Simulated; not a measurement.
## Ru_Al in AlN (F-43m), charge +2

One charge state (+2) of a substitutional impurity in AlN (F-43m), run in a cell of 54 host atoms with 1 Al taken out and 1 Ru put in.

Method: plane-wave PAW DFT, r2SCAN; relaxation and single points of a defect supercell at fixed charge in a uniform background.

## 1. Set-up

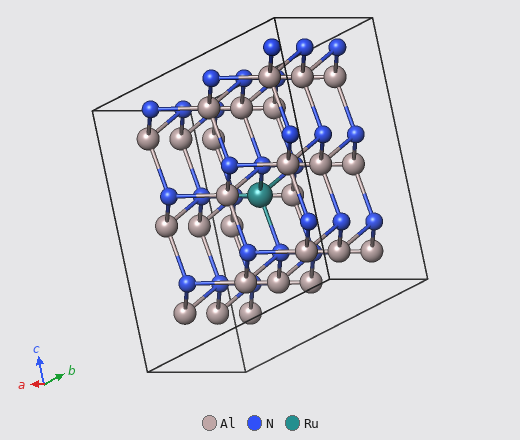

Start, viewed slightly off an axis; aluminium light grey, nitrogen blue, ruthenium teal.

The cell holds 54 atoms: 26 Al, 27 N and 1 Ru. Cell: a = 9.269 Å, b = 9.269 Å, c = 9.269 Å, α = 60.0°, β = 60.0°, γ = 60.0°. It derives from AlN (space group F-43m). Nearest the centre at fractional (0.333, 0.667, 0.667): Ru35 at 0.00 Å, N34 at 1.89 Å, N30 at 1.89 Å, N18 at 1.89 Å, N36 at 1.89 Å, Al23 at 3.09 Å, Al31 at 3.09 Å, Al5 at 3.09 Å. The cell carries charge +2.

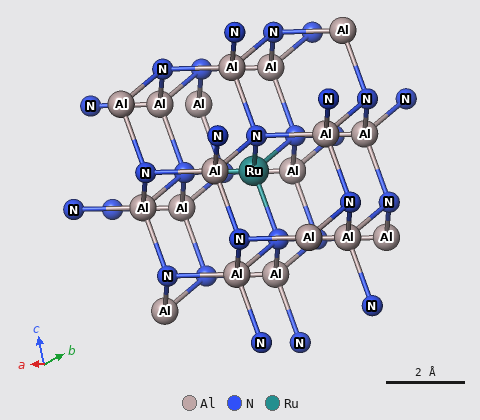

The atoms within 5 Å of the centre.

As a file:

```xyz
54
Lattice="0.0000 6.5542 6.5542 6.5542 0.0000 6.5542 6.5542 6.5542 0.0000" Properties=species:S:1:pos:R:3 pbc="T T T"
Al    0.0000    0.0000    0.0000
N     1.0924    1.0924    1.0924
Al    2.1847    2.1847    0.0000
N     3.2771    3.2771    1.0924
Al    4.3695    4.3695    0.0000
N     5.4618    5.4618    1.0924
Al    2.1847    0.0000    2.1847
N     3.2771    1.0924    3.2771
Al    4.3695    2.1847    2.1847
N     5.4618    3.2771    3.2771
Al    6.5542    4.3695    2.1847
N     7.6466    5.4618    3.2771
Al    4.3695    0.0000    4.3695
N     5.4618    1.0924    5.4618
Al    6.5542    2.1847    4.3695
N     7.6466    3.2771    5.4618
Al    8.7389    4.3695    4.3695
N     9.8313    5.4618    5.4618
Al    0.0000    2.1847    2.1847
N     1.0924    3.2771    3.2771
Al    2.1847    4.3695    2.1847
N     3.2771    5.4618    3.2771
Al    4.3695    6.5542    2.1847
N     5.4618    7.6466    3.2771
Al    2.1847    2.1847    4.3695
N     3.2771    3.2771    5.4618
Al    4.3695    4.3695    4.3695
N     5.4618    5.4618    5.4618
Al    6.5542    6.5542    4.3695
N     7.6466    7.6466    5.4618
Al    4.3695    2.1847    6.5542
N     5.4618    3.2771    7.6466
Al    6.5542    4.3695    6.5542
N     7.6466    5.4618    7.6466
Ru    8.7389    6.5542    6.5542
N     9.8313    7.6466    7.6466
Al    0.0000    4.3695    4.3695
N     1.0924    5.4618    5.4618
Al    2.1847    6.5542    4.3695
N     3.2771    7.6466    5.4618
Al    4.3695    8.7389    4.3695
N     5.4618    9.8313    5.4618
Al    2.1847    4.3695    6.5542
N     3.2771    5.4618    7.6466
Al    4.3695    6.5542    6.5542
N     5.4618    7.6466    7.6466
Al    6.5542    8.7389    6.5542
N     7.6466    9.8313    7.6466
Al    4.3695    4.3695    8.7389
N     5.4618    5.4618    9.8313
Al    6.5542    6.5542    8.7389
N     7.6466    7.6466    9.8313
Al    8.7389    8.7389    8.7389
N     9.8313    9.8313    9.8313
```

Screening for the image-charge correction: ε∞ = 4.64, ε0 = 8.51, computed on the host (DFPT, PBEsol, on the r2SCAN cell), and a cell off the functional's own equilibrium shifts the ionic part.

The cell's shortest repeat is 9.3 Å.

The run is spin-polarised, with the moment locked to 3 μB.

## 2. Geometry, r2SCAN

Each atom starts 0.05 Å or so off its site in a random direction: a symmetric start keeps its symmetry, and would miss off-centre moves and Jahn–Teller distortions. Forces are taken at one point at (¼, ¼, ¼). The cell holds 2 electrons fewer than the neutral one, with a uniform background that keeps it neutral on the whole. The moment is locked at 3 μB to get this spin state; other moments, where tried, are runs of their own.

qp2_M3.relax/input.yaml reads:

```yaml
crystal:
  lattice:
    - [0.0, 6.55418986, 6.55418986]
    - [6.55418986, 0.0, 6.55418986]
    - [6.55418986, 6.55418986, 0.0]
  atoms:
    - { symbol: Al, position: [0.0, 0.0, 0.0] }
    - { symbol: "N", position: [0.08333333, 0.08333333, 0.08333333] }
    - { symbol: Al, position: [0.0, 0.0, 0.33333333] }
    - { symbol: "N", position: [0.08333333, 0.08333333, 0.41666667] }
    - { symbol: Al, position: [0.0, 0.0, 0.66666667] }
    - { symbol: "N", position: [0.08333333, 0.08333333, 0.75] }
    - { symbol: Al, position: [0.0, 0.33333333, 0.0] }
    - { symbol: "N", position: [0.08333333, 0.41666667, 0.08333333] }
    - { symbol: Al, position: [0.0, 0.33333333, 0.33333333] }
    - { symbol: "N", position: [0.08333333, 0.41666667, 0.41666667] }
    - { symbol: Al, position: [0.0, 0.33333333, 0.66666667] }
    - { symbol: "N", position: [0.08333333, 0.41666667, 0.75] }
    - { symbol: Al, position: [0.0, 0.66666667, 0.0] }
    - { symbol: "N", position: [0.08333333, 0.75, 0.08333333] }
    - { symbol: Al, position: [0.0, 0.66666667, 0.33333333] }
    - { symbol: "N", position: [0.08333333, 0.75, 0.41666667] }
    - { symbol: Al, position: [0.0, 0.66666667, 0.66666667] }
    - { symbol: "N", position: [0.08333333, 0.75, 0.75] }
    - { symbol: Al, position: [0.33333333, 0.0, 0.0] }
    - { symbol: "N", position: [0.41666667, 0.08333333, 0.08333333] }
    - { symbol: Al, position: [0.33333333, 0.0, 0.33333333] }
    - { symbol: "N", position: [0.41666667, 0.08333333, 0.41666667] }
    - { symbol: Al, position: [0.33333333, 0.0, 0.66666667] }
    - { symbol: "N", position: [0.41666667, 0.08333333, 0.75] }
    - { symbol: Al, position: [0.33333333, 0.33333333, 0.0] }
    - { symbol: "N", position: [0.41666667, 0.41666667, 0.08333333] }
    - { symbol: Al, position: [0.33333333, 0.33333333, 0.33333333] }
    - { symbol: "N", position: [0.41666667, 0.41666667, 0.41666667] }
    - { symbol: Al, position: [0.33333333, 0.33333333, 0.66666667] }
    - { symbol: "N", position: [0.41666667, 0.41666667, 0.75] }
    - { symbol: Al, position: [0.33333333, 0.66666667, 0.0] }
    - { symbol: "N", position: [0.41666667, 0.75, 0.08333333] }
    - { symbol: Al, position: [0.33333333, 0.66666667, 0.33333333] }
    - { symbol: "N", position: [0.41666667, 0.75, 0.41666667] }
    - { symbol: Ru, position: [0.33333333, 0.66666667, 0.66666667], spin: 3.0 }
    - { symbol: "N", position: [0.41666667, 0.75, 0.75] }
    - { symbol: Al, position: [0.66666667, 0.0, 0.0] }
    - { symbol: "N", position: [0.75, 0.08333333, 0.08333333] }
    - { symbol: Al, position: [0.66666667, 0.0, 0.33333333] }
    - { symbol: "N", position: [0.75, 0.08333333, 0.41666667] }
    - { symbol: Al, position: [0.66666667, 0.0, 0.66666667] }
    - { symbol: "N", position: [0.75, 0.08333333, 0.75] }
    - { symbol: Al, position: [0.66666667, 0.33333333, 0.0] }
    - { symbol: "N", position: [0.75, 0.41666667, 0.08333333] }
    - { symbol: Al, position: [0.66666667, 0.33333333, 0.33333333] }
    - { symbol: "N", position: [0.75, 0.41666667, 0.41666667] }
    - { symbol: Al, position: [0.66666667, 0.33333333, 0.66666667] }
    - { symbol: "N", position: [0.75, 0.41666667, 0.75] }
    - { symbol: Al, position: [0.66666667, 0.66666667, 0.0] }
    - { symbol: "N", position: [0.75, 0.75, 0.08333333] }
    - { symbol: Al, position: [0.66666667, 0.66666667, 0.33333333] }
    - { symbol: "N", position: [0.75, 0.75, 0.41666667] }
    - { symbol: Al, position: [0.66666667, 0.66666667, 0.66666667] }
    - { symbol: "N", position: [0.75, 0.75, 0.75] }
  host:
    repeats: [3, 3, 3]
    atoms:
      - { symbol: Al, position: [0.0, 0.0, 0.0] }
      - { symbol: "N", position: [0.25, 0.25, 0.25] }
total_charge: 2
basis:
  ecutwfc: 500
  xc_grid: 2
hamiltonian:
  xc: r2scan
  pseudopotentials: { kind: paw, paw: { folder: soft_1 } }
kpoints:
  mp_grid: { grid: [1, 1, 1], shift: [0.25, 0.25, 0.25] }
magnetization:
  spin_polarized: true
  initial_magnetization: 3
  spin_locking: { lock_magnetization: hard }
scf:
  occupations: { method: fixed }
  max_iter: 100
output:
  forces: true
  charged_corrections:
    epsilon: 4.64
    static_epsilon: 8.51
    defect_position: [0.333333, 0.666667, 0.666667]
relax:
  f_tol: 0.02
  max_steps: 80
  random_displacement: { amplitude: 0.05, seed: 7770 }
checkpoint:
  write: "../qp2_M3.relax.run"
  compress: false
  write_wavefunctions: true
  write_every: 100000
```

Run with:

```bash
dft run input.yaml --threads 4 --pin off --max-ram 7536MiB --backend cpu --events-out ev --progress --plain --runs-dir out
```

Numbers of over 12 decimals in the logs are rounded to 6 here.

Log:

```text
[... repeated set-up lines and file paths are left out, and long positions are rounded to six places ...]
Warning: This run holds its total moment fixed (magnetization.spin_locking.lock_magnetization: hard) and mixes its density by anderson or broyden (scf.mixing.algorithm, typed or taken by auto). [...]
Engine: dft, aarch64-unknown-linux-gnu
Pseudopotentials: kind: paw
Pseudopotential: Al, paw, valence charge 3, recommended cutoff 500 eV (meta_gga), soft_1/Al.paw
Pseudopotential: N, paw, valence charge 5, recommended cutoff 500 eV (meta_gga), soft_1/N.paw
Pseudopotential: Ru, paw, valence charge 16, recommended cutoff 500 eV (meta_gga), soft_1/Ru.paw
Functional definition: r2SCAN
  parameter k0 = 0.174
  parameter k1 = 0.065
  parameter a1 = 4.9479
  exchange = r2scan_x(k0 = k0, k1 = k1, a1 = a1)
  correlation = r2scan_c
Crystal: 54 atoms, lattice volume = 563.102 Å³
Basis set: ecut = 500 eV, 14331 PW (Γ), exchange–correlation on 144×144×144 points (8 copies of the dense FFT grid, shifted against one another)
Bands: 169, of which v1, the nominal top of the filled ones, is band 114 counted from 1 (113 counted from 0)
Symmetry: 1 space group operations
k-points: 1
Non-local potential: Al, projectors of the file, l = 0: 2, l = 1: 2, l = 2: 1
Non-local potential: N, projectors of the file, l = 0: 2, l = 1: 2, l = 2: 1
Non-local potential: Ru, projectors of the file, l = 0: 3, l = 1: 2, l = 2: 2, l = 3: 1
PAW form: soft (Blöchl's): semilocal exchange-correlation on the pseudo side does not see the compensation charge
PAW frozen core: Al, regenerated for the run's functional (the file was generated under x = pbe(κ = 0.804, μ = 0.219515), c = pbe(β = 0.066725))
PAW frozen core: N, regenerated for the run's functional (the file was generated under x = pbe(κ = 0.804, μ = 0.219515), c = pbe(β = 0.066725))
PAW frozen core: Ru, regenerated for the run's functional (the file was generated under x = pbe(κ = 0.804, μ = 0.219515), c = pbe(β = 0.066725))
PAW one-centre angular grid: Al, 302 points (default); XC on 160 Gauss nodes
PAW one-centre angular grid: N, 302 points (default); XC on 160 Gauss nodes
PAW one-centre angular grid: Ru, 590 points (default); XC on 160 Gauss nodes
Initial density: superposition of atomic densities (chi_scale 0.1, normalization cell, long waves kept (reshape's long-wave potential 0.03 eV rms))
Starting moments: Σ|m| = 3 μB on 1 of 54 sites
Initial wavefunctions: pseudopotential atomic-orbital guess
Functional: x = r2scan, c = r2scan; τ floored in thin density (d = 2e-4 eV/Å³)
SCF iter   1: F=—  HF=-30461.215297 eV  |F-HF|=—  |Δ(HF+E_count)|=         —  Δρ=7.80e-2 (↑7.80e-2 ↓7.43e-2)  dr2=1.64e2  dr2_τ=4.18e0  dr2_m=8.45e-1  M=3.000 μB ∫|m|=3.151 μB  β_m=1.20  ethr=3.10e-3  ⟨swp⟩=4.5  Hψ=1077  notcnv=0  defer=103
preconditioner: auto → Resta (q_TF=auto, 2.345 Å⁻¹)  ε∞=3.4  [insulator: Δε(μ)=0.172 eV  Ē_g=15.071 eV  n_scr=112 (ndim 8)  ℏωp=23.2 eV  f_vac=0.000  ε∞_Penn≈3.4]
spin=Collinear: Resta preconditioning applied to the charge; magnetization (m = ρ↑ − ρ↓) channel mixes plain (no charge-response kernel on spin).
SCF iter   2: F=—  HF=-30428.861394 eV  |F-HF|=—  |Δ(HF+E_count)|=    3.24e1  Δρ=3.72e-2 (↑3.72e-2 ↓3.63e-2)  dr2=3.83e1  dr2_τ=4.93e-1  dr2_m=4.71e-2  M=3.000 μB ∫|m|=3.237 μB  β_m=1.20  ethr=3.10e-3  ⟨swp⟩=3.0  Hψ=593  notcnv=0  defer=107  κ⁻¹=1.0e0(r=1)
SCF iter   3: F=—  HF=-30424.242542 eV  |F-HF|=—  |Δ(HF+E_count)|=    4.62e0  Δρ=2.03e-2 (↑1.90e-2 ↓2.03e-2)  dr2=6.74e0  dr2_τ=6.40e-2  dr2_m=3.68e-2  M=3.000 μB ∫|m|=3.256 μB  β_m=1.20  ethr=3.10e-3  ⟨swp⟩=2.0  Hψ=570  notcnv=0  defer=105  κ⁻¹=6.9e-2(r=2)
SCF iter   4: F=—  HF=-30424.609690 eV  |F-HF|=—  |Δ(HF+E_count)|=   3.67e-1  Δρ=1.27e-2 (↑1.23e-2 ↓1.27e-2)  dr2=2.05e0  dr2_τ=3.52e-2  dr2_m=2.56e-2  M=3.000 μB ∫|m|=3.218 μB  β_m=1.20  ethr=2.97e-3  ⟨swp⟩=3.0  Hψ=585  notcnv=0  defer=107  κ⁻¹=2.1e-2(r=3)
SCF iter   5: F=—  HF=-30424.781206 eV  |F-HF|=—  |Δ(HF+E_count)|=   1.72e-1  Δρ=8.13e-3 (↑8.13e-3 ↓8.08e-3)  dr2=7.48e-1  dr2_τ=1.29e-2  dr2_m=1.33e-3  M=3.000 μB ∫|m|=3.207 μB  β_m=1.20  ethr=9.03e-4  ⟨swp⟩=2.0  Hψ=242  notcnv=0  defer=107  κ⁻¹=4.0e-3(r=4)
SCF iter   6: F=—  HF=-30424.853198 eV  |F-HF|=—  |Δ(HF+E_count)|=   7.20e-2  Δρ=1.79e-3 (↑1.49e-3 ↓1.79e-3)  dr2=4.17e-2  dr2_τ=1.13e-3  dr2_m=8.55e-4  M=3.000 μB ∫|m|=3.186 μB  β_m=1.20  ethr=3.29e-4  ⟨swp⟩=2.0  Hψ=298  notcnv=0  defer=107  κ⁻¹=6.0e-4(r=5)
SCF iter   7: F=—  HF=-30424.861153 eV  |F-HF|=—  |Δ(HF+E_count)|=   7.95e-3  Δρ=8.19e-4 (↑8.15e-4 ↓8.19e-4)  dr2=7.59e-3  dr2_τ=1.64e-4  dr2_m=2.59e-5  M=3.000 μB ∫|m|=3.183 μB  β_m=1.20  ethr=1.84e-5  ⟨swp⟩=2.0  Hψ=433  notcnv=0  defer=107  κ⁻¹=4.4e-5(r=6)
SCF iter   8: F=—  HF=-30424.862268 eV  |F-HF|=—  |Δ(HF+E_count)|=   1.12e-3  Δρ=4.01e-4 (↑3.93e-4 ↓4.01e-4)  dr2=1.84e-3  dr2_τ=3.15e-5  dr2_m=9.27e-6  M=3.000 μB ∫|m|=3.184 μB  β_m=1.20  ethr=3.34e-6  ⟨swp⟩=2.0  Hψ=518  notcnv=0  defer=107  κ⁻¹=1.2e-5(r=7)
SCF iter   9: F=—  HF=-30424.862814 eV  |F-HF|=—  |Δ(HF+E_count)|=   5.46e-4  Δρ=1.85e-4 (↑1.71e-4 ↓1.85e-4)  dr2=4.69e-4  dr2_τ=6.66e-6  dr2_m=3.99e-6  M=3.000 μB ∫|m|=3.183 μB  β_m=1.20  ethr=8.12e-7  ⟨swp⟩=2.5  Hψ=394  notcnv=0  defer=107  κ⁻¹=2.7e-6(r=8)
[...]
relax step   7: F+E_penalty+E_count = -30426.99588694 eV  Δ(F+E_penalty+E_count) = -9.946e-4 eV  max|allowed force component| = 1.556e-2 eV/Å  Δτ_max = 0.0042 Å  (11 SCF iters, accepted)
NSCF: frozen V_eff on 1 k-points
the band table was solved once a step of the walk had ended and its energy, with any forces and stress, was formed, with the checks that follow a solve (1831 applications of the Hamiltonian). They found nothing against the state; [...]
iter 1 solved again at ethr=1.13e-11 eV; its pass at ethr=3.10e-3 eV (dr2=2.57e-8 eV) is discarded
SCF iter   1: F=—  HF=-30426.995887 eV  |F-HF|=—  |Δ(HF+E_count)|=         —  Δρ=1.56e-6 (↑1.48e-6 ↓1.56e-6)  dr2=2.56e-8  dr2_τ=7.73e-10  dr2_m=8.08e-10  M=3.000 μB ∫|m|=3.201 μB  β_m=1.20  ethr=1.13e-11  ⟨swp⟩=1.0  Hψ=944  notcnv=0
SCF iter   2: F=-30426.995887 eV  HF=-30426.995887 eV  |F-HF|=8.68e-9  |Δ(HF+E_count)|=   1.00e-8  Δρ=1.08e-6 (↑1.06e-6 ↓1.08e-6)  dr2=1.38e-8  dr2_τ=2.62e-10  dr2_m=8.11e-11  M=3.000 μB ∫|m|=3.201 μB  ethr=1.13e-11  ⟨swp⟩=3.0  Hψ=691  notcnv=0
SCF 8 converged in 2 iterations: F = -30426.995887 eV  dr2 = 1.38e-8
NSCF: frozen V_eff on 1 k-points
the band table was solved once a step of the walk had ended and its energy, with any forces and stress, was formed, with the checks that follow a solve (1315 applications of the Hamiltonian). They found nothing against the state; [...]
SCF converged after 2 iterations
Stability not checked: this state was not tested for a lower state beside it, because the mixer in use, unlike msr1, does not test its closes by its own steps (another_mixer; see scf.mixing.algorithm and scf.lower_state_search)
Magnetization: 3.0000 μB (115.0000 up, 112.0000 down)
Absolute magnetization: 3.2058 μB (∫|ρ↑−ρ↓|, with the PAW one-centre terms)
Spin contamination: 0.0198 ħ² per cell (⟨S²⟩ above its minimum at these occupations)
Per-site moments (μB) at R_I (Å): [(4.843140044129947e-5, 0.777640), (-0.00015078, 0.775362), (9.852896002230013e-5, 0.776702), [... 51 left out ...]
Free energy (F): -30426.995887 eV
Harris-Foulkes:  -30426.995887 eV  (|F-HF|=8.68e-9)
Internal energy: -30426.995887 eV  (E = F + TS)
E sigma→0 (E₀):  -30426.995887 eV
Fermi energy:    8.644812 (↑ 8.650528, ↓ 7.093602) eV
--- Per-component energies (eV) ---
  E_band       = 28.626516
  E_kinetic    = 4664.961750
  E_local      = -8566.752227  (includes V_loc(G=0)·N_el)
  E_nonlocal   = 1577.555746
  E_hartree    = 3238.849731
  E_xc         = -2704.491781
  E_vxc        = -3356.451671  (∫ρ·V_xc dr)
  E_paw        = -19376.855720  (= ΣΔE_a)
  E_vpaw       = -952.118379  (= ΣTr[D̂ρ^β])
  E_aug_tail   = 0.000338  (compensation charges beyond the density's cutoff)
  E_vtau       = 183.732270  (kinetic-family band-sum trace: ∫τ·v_τ [+ j·A + Jᵃ·Aᵃ] dr)
  E_ewald      = -9257.591712
  E_core_change = -2.672012  (= ΣΔE_core)
  E_smearing   = -0.000000  (= −TS)
  E_closure    = 0.000000  (closes the sum)
  E_deformation_potential = 34.994602  (in the stress; not in F)
  Σ components = -30426.995887   (vs F -30426.995887, Δ=0.00e0)
--- Forces (eV/Å), atoms counted from 1 ---
  atom   1  Al    -0.00554922     0.00173772     0.00090973
  atom   2  N      0.00144051     0.00126590     0.00225531
  [... 2 atoms left out ...]
  atom   5  Al    -0.00103071     0.00082621     0.00146797
  [... 7 atoms left out ...]
  atom  13  Al     0.00062209    -0.00071816     0.00225543
  [... 4 atoms left out ...]
  atom  18  N      0.00926280    -0.00506554    -0.00162316
  [... 4 atoms left out ...]
  atom  23  Al    -0.00373110     0.00420175    -0.00601446
  [... 6 atoms left out ...]
  atom  30  N      0.01444059     0.00822258     0.01326260
  atom  31  Al    -0.00337895    -0.00845075     0.00785976
  [... 2 atoms left out ...]
  atom  34  N     -0.00521868    -0.00975527     0.01156642
  atom  35  Ru     0.00144752     0.00653839    -0.00869208
  atom  36  N     -0.00992037     0.00242736    -0.01579581
  [... 16 atoms left out ...]
  atom  53  Al     0.00931668    -0.00495074    -0.00528201
  [... 1 atom left out ...]
  max |Σ_I F_I| component: 1.31e-2 eV/Å
--- Charged-cell corrections in eV (Makov–Payne, q = +2.000 e, ε = 8.510) ---
  F (periodic)     = -30426.995887  (uncorrected; the corrections below are reported, never added to it)
  E_corr1          = +1.183667  (monopole, q²α_M/2εL)
  F Makov-Payne    = -30425.812220  (F + E_corr1; no measured alignment; for a localised charge, not one spread in a band: unchecked)
  no potential alignment in this run, which stands beside a crystal: run the host's input off dft write-host-input, and read the two finished runs by dft place-levels (neither reads a slab, a wire or a sheet, whose cell leaves a vacuum)
--- Band table (eV) ---
  k-point 0 ↑: bands = ["-69.2592", "-38.6053", "-38.6028", "-38.4129", [... 161 left out ...] "18.3425", "18.3964", "18.3965", "18.7148"]
  k-point 0 ↓: bands = ["-67.4334", "-36.8678", "-36.8507", "-36.1033", [... 161 left out ...] "18.4396", "18.4476", "18.4478", "18.8040"]
--- Relaxed structure (7 steps of the walk, 5 accepted, 0 SCFs on fresh bases) ---
  F+E_penalty+E_count = -30426.99588694 eV   max|allowed force component| = 1.556e-2 eV/Å
  atoms:
    - { symbol: Al, position: [-0.000164, 0.000533, 0.000449] }
    - { symbol: N, position: [0.084266, 0.083150, 0.083158] }
    [... 2 atoms left out ...]
    - { symbol: Al, position: [-0.002095, 0.009406, 0.663205] }
    [... 7 atoms left out ...]
    - { symbol: Al, position: [-0.002095, 0.663108, 0.009522] }
    [... 4 atoms left out ...]
    - { symbol: N, position: [0.079386, 0.750397, 0.750618] }
    [... 4 atoms left out ...]
    - { symbol: Al, position: [0.332536, 0.005448, 0.664917] }
    [... 6 atoms left out ...]
    - { symbol: N, position: [0.417969, 0.411459, 0.750434] }
    - { symbol: Al, position: [0.332600, 0.665134, 0.005152] }
    [... 2 atoms left out ...]
    - { symbol: N, position: [0.418211, 0.750445, 0.411834] }
    - { symbol: Ru, position: [0.330567, 0.662913, 0.662919] }
    - { symbol: N, position: [0.419821, 0.752698, 0.752077] }
    [... 16 atoms left out ...]
    - { symbol: Al, position: [0.672817, 0.665128, 0.664937] }
    [... 1 atom left out ...]
```

It took 2.6 min on 4 threads of Arm Neoverse V1, shared host; peak memory 1.9 GiB; 10 min of CPU time.

Step by step:

```tsv
step	energy less that of the first step (eV)	largest force component (eV/Å)
1	0.0000	2.2573
2	-1.6097	1.0482
3	-0.9926	3.3415
4	-2.1232	0.1753
5	-2.1319	0.0998
6	-2.0583	0.7336
7	-2.1329	0.0156
```

Relaxation steps 3, 6 were tried and not accepted.

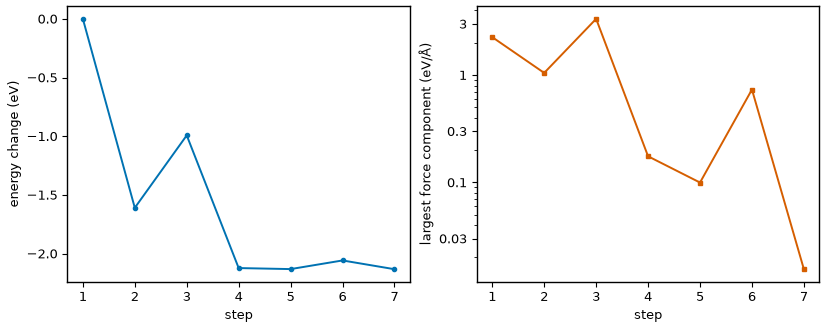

Energy and largest force along the relaxation.

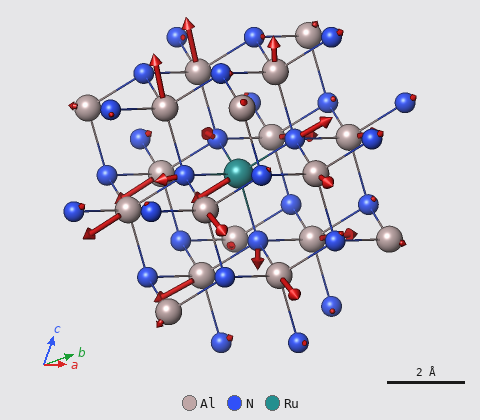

Displacements in the relaxation from the typed sites near the centre, exaggerated, the mean shift taken out; the longest in the cell stands for 0.08 Å.

The atoms that moved most (Å, from the sites as typed, ahead of the random displacement, the mean shift of all atoms taken out):

```tsv
atom	dx	dy	dz	length
Al29	-0.043	-0.048	-0.044	0.078
Al33	-0.043	-0.043	-0.047	0.077
Al17	-0.047	-0.042	-0.043	0.077
Ru35	-0.045	-0.044	-0.044	0.077
Al51	-0.038	0.048	0.044	0.075
Al13	0.044	0.047	-0.039	0.075
Al21	0.047	-0.037	0.044	0.074
Al5	0.044	-0.038	0.046	0.074
```

The largest force component ends at 0.0156 eV/Å, within the tolerance of 0.02 eV/Å. The energy fell by 2.13 eV, counted from the randomly displaced start.

Neighbours of Ru35 at the end:

```tsv
atom	distance (Å)
N34	1.901
N18	1.902
N30	1.904
N36	2.030
Al33	3.088
Al17	3.088
Al29	3.088
Al47	3.148
Al25	3.149
Al21	3.149
Al5	3.150
Al51	3.150
Al13	3.150
Al31	3.192
Al53	3.192
Al23	3.193
```

[end of part 1 of 2]

[Logs are printed without paths, hosts, clocks, repeated set-up lines and the standing remarks that a program may print on its own settings, such as how far it seeks lower states.]

[Hosts, paths, dates, database ids (printed as entryN), source tags and the programs' standing remarks are cut or masked in the printed files.]

[A defect's name tells the site on which it was built; relaxed atoms can leave that site.]

[For some hosts the program warned that the k-mesh of the response run may be too coarse for force constants and the static dielectric constant; such warnings are not shown here.]
